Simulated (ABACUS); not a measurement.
# Tune calculation, with input and output: PtS$_{2}$ (part 1 of 2)

PtS$_{2}$ (P-3m1, 3 atoms in the cell), computed with Kohn-Sham DFT of a periodic cell, LDA, PseudoDojo NC SR 0.4.1 LDA stringent, no spin polarisation (ABACUS 3.10.1).

The structure derives from an entry of the Crystallography Open Database. It belongs to a series of runs on one base structure; here: ks_solver: dav.

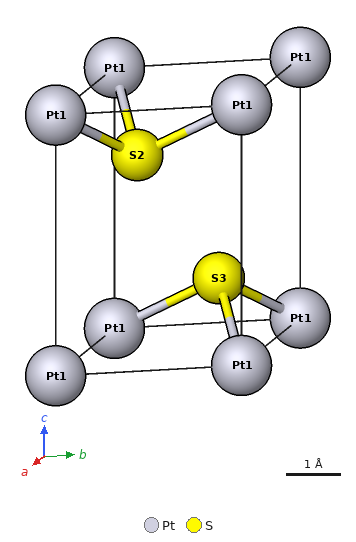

*The structure (ball-and-stick view of the cell of the calculation, seen slightly off an axis; atoms are numbered from 1 in the order of the input).*

Input:
```
INPUT_PARAMETERS
suffix              PtS2
calculation         scf
basis_type          pw
pseudo_dir          ./
symmetry            1
dft_functional      pz
ecutwfc             84
pseudo_rcut         7
nspin               1
nbands              19
ks_solver           dav
smearing_method     fd
smearing_sigma      0.00734986
scf_thr             1e-08
scf_nmax            60
mixing_type         broyden
mixing_beta         0.7
cal_force           1
cal_stress          1
kpar                4
```

File STRU:
```
ATOMIC_SPECIES
Pt 195.0840 Pt.upf
S 32.0600 S.upf

LATTICE_CONSTANT
1.8897261246

LATTICE_VECTORS
3.5432000000 0.0000000000 0.0000000000
-1.7716000000 3.0685012107 0.0000000000
0.0000000000 0.0000000000 5.0388000000

ATOMIC_POSITIONS
Direct

Pt
0.0
1
0.0000000000 0.0000000000 0.0000000000 1 1 1

S
0.0
2
0.6666666667 0.3333333333 0.7730000000 1 1 1
0.3333333333 0.6666666667 0.2270000000 1 1 1
```

File KPT:
```
K_POINTS
0
Gamma
7 7 4 0 0 0
```

Run on 4 threads of Intel Xeon @ 2.50GHz (Skylake/Cascade Lake), 12 GiB of memory available, shared host.

Command:
```bash
OMP_NUM_THREADS=1 mpirun -np 4 abacus > log
```

Output:
```
ABACUS v3.10.1

               Atomic-orbital Based Ab-initio Computation at UStc

 ------------------------------------------------------------------------------------

 READING GENERAL INFORMATION
                           global_out_dir = OUT.PtS2/
                           global_in_card = INPUT
                               pseudo_dir = ./
                              orbital_dir =
                                    DSIZE = 4
                                    GSIZE = 1

 READING UNITCELL INFORMATION
                                    ntype = 2
                  lattice constant (Bohr) = 1.88973
              lattice constant (Angstrom) = 1

 READING ATOM TYPE 1
                               atom label = Pt
                      L=0, number of zeta = 1
                      L=1, number of zeta = 1
                      L=2, number of zeta = 1
             number of atom for this type = 1

 READING ATOM TYPE 2
                               atom label = S
                      L=0, number of zeta = 1
                      L=1, number of zeta = 1
                      L=2, number of zeta = 1
             number of atom for this type = 2

                        TOTAL ATOM NUMBER = 3
DIRECT COORDINATES
    atom                   x                   y                   z     mag                  vx                  vy                  vz
taud_Pt1            0.0000000000        0.0000000000        0.0000000000  0.0000        0.0000000000        0.0000000000        0.0000000000
taud_S1            0.6666666667        0.3333333333        0.7730000000  0.0000        0.0000000000        0.0000000000        0.0000000000
taud_S2            0.3333333333        0.6666666667        0.2270000000  0.0000        0.0000000000        0.0000000000        0.0000000000

                          Volume (Bohr^3) = 369.697
                             Volume (A^3) = 54.7833

 Lattice vectors: (Cartesian coordinate: in unit of a_0)
              +3.5432                  +0                  +0
              -1.7716             +3.0685                  +0
                   +0                  +0             +5.0388
 Reciprocal vectors: (Cartesian coordinate: in unit of 2 pi/a_0)
            +0.282231           +0.162946                  -0
                   -0           +0.325892                  -0
                   +0                  -0            +0.19846
 The esolver type has been set to : ksdft_pw

                PAO radial cut off (Bohr) = 7

 Read in pseudopotential file is Pt.upf
                     pseudopotential type = NC
          exchange-correlation functional = SLAPWNOGXNOGC
                 nonlocal core correction = 1
                        valence electrons = 18
                                     lmax = 3
                           number of zeta = 4
                     number of projectors = 8
                           L of projector = 0
                           L of projector = 0
                           L of projector = 1
                           L of projector = 1
                           L of projector = 2
                           L of projector = 2
                           L of projector = 3
                           L of projector = 3
 XC functional updated to : pz
          exchange-correlation functional = PZ
                PAO radial cut off (Bohr) = 7

 Read in pseudopotential file is S.upf
                     pseudopotential type = NC
          exchange-correlation functional = SLAPWNOGXNOGC
                 nonlocal core correction = 1
                        valence electrons = 6
                                     lmax = 2
                           number of zeta = 2
                     number of projectors = 6
                           L of projector = 0
                           L of projector = 0
                           L of projector = 1
                           L of projector = 1
                           L of projector = 2
                           L of projector = 2
 XC functional updated to : pz
          exchange-correlation functional = PZ
     initial pseudo atomic orbital number = 18

 SETUP THE ELECTRONS NUMBER
            electron number of element Pt = 18
      total electron number of element Pt = 18
             electron number of element S = 6
       total electron number of element S = 12
            AUTOSET number of electrons:  = 30
                           occupied bands = 15
                                   NBANDS = 19
                                   NLOCAL = 27

%%%%%%%%%%%%%%%%%%%%%%%%%%%%%%%%%%%%%%%%%%%%%%%%%%%%%%%%%%%%%%%%%%%%%%%%%%%%%%%%%%%%%%%%%%%%%%%%%%%%%%%%%%
 Warning: the number of valence electrons in pseudopotential > 10 for Pt: [Xe] 4f14 5d9 6s1
 Pseudopotentials with additional electrons can yield (more) accurate outcomes, but may be less efficient.
 If you're confident that your chosen pseudopotential is appropriate, you can safely ignore this warning.
%%%%%%%%%%%%%%%%%%%%%%%%%%%%%%%%%%%%%%%%%%%%%%%%%%%%%%%%%%%%%%%%%%%%%%%%%%%%%%%%%%%%%%%%%%%%%%%%%%%%%%%%%%

 SETUP THE PLANE WAVE BASIS
 energy cutoff for charge/potential (unit:Ry) = 336
            fft grid for charge/potential = [ 40, 40, 60 ]
                        fft grid division = [ 1, 1, 1 ]
        big fft grid for charge/potential = [ 40, 40, 60 ]
                                     nbxx = 96000
                                     nrxx = 96000

 SETUP PLANE WAVES FOR CHARGE/POTENTIAL
                    number of plane waves = 38389
                         number of sticks = 1039

 PARALLEL PW FOR CHARGE/POTENTIAL
     PROC   COLUMNS(POT)             PW
        1           1039          38389
 --------------- sum -------------------
        1           1039          38389
                            number of |g| = 1786
                                  max |g| = 30.393
                                  min |g| = 0

----------- Double Check Mixing Parameters Begin ------------
mixing_type: broyden
mixing_beta: 0.7
mixing_gg0: 1
mixing_gg0_min: 0.1
mixing_ndim: 8
----------- Double Check Mixing Parameters End ------------

 LATTICE VECTORS: (CARTESIAN COORDINATE: IN UNIT OF A0)
              +3.5432                  +0                  +0
              -1.7716             +3.0685                  +0
                   +0                  +0             +5.0388
                       right hand lattice = 1
                                   NORM_A = 3.5432
                                   NORM_B = 3.5432
                                   NORM_C = 5.0388
                           ALPHA (DEGREE) = 90
                           BETA  (DEGREE) = 90
                           GAMMA (DEGREE) = 120

 The lattice vectors have been changed (STRU_SIMPLE.cif)

(for optimal symmetric configuration:)
                             BRAVAIS TYPE = 4
                     BRAVAIS LATTICE NAME = 04. Hexagonal cell
                                    ibrav = 4
                                    IBRAV = 4
                                  BRAVAIS = HEXAGONAL CELL
                       LATTICE CONSTANT A = 3.5432
                                C/A RATIO = 1.4221
Original cell was already a primitive cell.
                        ROTATION MATRICES = 24
              PURE POINT GROUP OPERATIONS = 12
                   SPACE GROUP OPERATIONS = 12
                                       C2 = 3
                                       C3 = 2
                                       C4 = 0
                                       C6 = 0
                                       S1 = 3
                                       S3 = 0
                                       S4 = 0
                                       S6 = 2
                              POINT GROUP = D_3d
                                       C2 = 3
                                       C3 = 2
                                       C4 = 0
                                       C6 = 0
                                       S1 = 3
                                       S3 = 0
                                       S4 = 0
                                       S6 = 2
               POINT GROUP IN SPACE GROUP = D_3d

 SETUP K-POINTS
                                    nspin = 1
                   Input type of k points = Monkhorst-Pack(Gamma)
                                   nkstot = 196
                       right hand lattice = 1
(for reciprocal lattice: )
                             BRAVAIS TYPE = 4
                     BRAVAIS LATTICE NAME = 04. Hexagonal cell
                                    ibrav = 4
                       right hand lattice = 1
(for k-lattice: )
                             BRAVAIS TYPE = 4
                     BRAVAIS LATTICE NAME = 04. Hexagonal cell
                                    ibrav = 4
                       right hand lattice = 1
                        ROTATION MATRICES = 24
                               nkstot_ibz = 28
K-POINTS REDUCTION ACCORDING TO SYMMETRY
     IBZ    DIRECT_X    DIRECT_Y    DIRECT_Z  WEIGHT  ibz2bz
       1  0.00000000  0.00000000  0.00000000  0.0051       0
       2 -0.14285714  0.14285714  0.00000000  0.0306       1
       3 -0.28571429  0.28571429  0.00000000  0.0306       2
       4 -0.42857143  0.42857143  0.00000000  0.0306       3
       5 -0.14285714  0.28571429  0.00000000  0.0306       8
       6 -0.28571429  0.42857143  0.00000000  0.0612       9
       7  0.42857143  0.42857143  0.00000000  0.0306      10
       8  0.42857143  0.28571429  0.00000000  0.0306      16
       9  0.00000000  0.00000000  0.25000000  0.0102      49
      10 -0.14285714  0.14285714  0.25000000  0.0306      50
      11 -0.28571429  0.28571429  0.25000000  0.0306      51
      12 -0.42857143  0.42857143  0.25000000  0.0306      52
      13  0.42857143 -0.42857143  0.25000000  0.0306      53
      14  0.28571429 -0.28571429  0.25000000  0.0306      54
      15  0.14285714 -0.14285714  0.25000000  0.0306      55
      16 -0.14285714  0.28571429  0.25000000  0.0612      57
      17 -0.28571429  0.42857143  0.25000000  0.0612      58
      18  0.42857143  0.42857143  0.25000000  0.0612      59
      19  0.42857143 -0.28571429  0.25000000  0.0612      60
      20  0.42857143  0.28571429  0.25000000  0.0612      65
      21  0.00000000  0.00000000  0.50000000  0.0051      98
      22 -0.14285714  0.14285714  0.50000000  0.0306      99
      23 -0.28571429  0.28571429  0.50000000  0.0306     100
      24 -0.42857143  0.42857143  0.50000000  0.0306     101
      25 -0.14285714  0.28571429  0.50000000  0.0306     106
      26 -0.28571429  0.42857143  0.50000000  0.0612     107
      27  0.42857143  0.42857143  0.50000000  0.0306     108
      28  0.42857143  0.28571429  0.50000000  0.0306     114

                               nkstot now = 28
[... K-POINTS DIRECT COORDINATES: 28 rows ...]

           k-point number in this process = 7
       minimum distributed K point number = 7
[... stars of the k points ...]

[... K-POINTS CARTESIAN COORDINATES: 7 rows ...]

[... K-POINTS DIRECT COORDINATES: 7 rows ...]

 SETUP PLANE WAVES FOR WAVE FUNCTIONS
     energy cutoff for wavefunc (unit:Ry) = 84
              fft grid for wave functions = [ 40, 40, 60 ]
                    number of plane waves = 6187
                         number of sticks = 313

 PARALLEL PW FOR WAVE FUNCTIONS
     PROC   COLUMNS(POT)             PW
        1            313           6187
 --------------- sum -------------------
        1            313           6187

 SETUP NONLOCAL PSEUDOPOTENTIALS IN PLANE WAVE BASIS
 Pt non-local projectors:
 projector 1 L=0
 projector 2 L=0
 projector 3 L=1
 projector 4 L=1
 projector 5 L=2
 projector 6 L=2
 projector 7 L=3
 projector 8 L=3
 S non-local projectors:
 projector 1 L=0
 projector 2 L=0
 projector 3 L=1
 projector 4 L=1
 projector 5 L=2
 projector 6 L=2
      TOTAL NUMBER OF NONLOCAL PROJECTORS = 68

 Init Non-Local PseudoPotential table :
 Init Non-Local-Pseudopotential done.

                                     npwx = 4809

 Make real space PAO into reciprocal space.
       max mesh points in Pseudopotential = 701
     dq(describe PAO in reciprocal space) = 0.01
                                    max q = 1104

 number of pseudo atomic orbitals for Pt is 4
WARNING: norm of atomic wavefunction # 3 of atomic type Pt is 0.999895, renormalized
WARNING: norm of atomic wavefunction # 4 of atomic type Pt is 0.997912, renormalized

 number of pseudo atomic orbitals for S is 2
WARNING: norm of atomic wavefunction # 1 of atomic type S is 0.999996, renormalized
WARNING: norm of atomic wavefunction # 2 of atomic type S is 0.999712, renormalized

 -------------------------------------------
 SELF-CONSISTENT
 -------------------------------------------
                                 init_chg = atomic

 PW ALGORITHM --------------- ION=   1  ELEC=   1--------------------------------

 Density error is 0.501133312253
                          Error Threshold = 0.01
----------------------------------------------------------
     Energy           Rydberg                 eV
----------------------------------------------------------
 E_KohnSham     -305.4248679756      -4155.5185153661
 E_Harris       -315.4328625635      -4291.6842673150
 E_Fermi        0.8564881234         11.6531187480
----------------------------------------------------------

 PW ALGORITHM --------------- ION=   1  ELEC=   2--------------------------------

 Density error is 0.981866516008
                          Error Threshold = 0.00167044437418
```
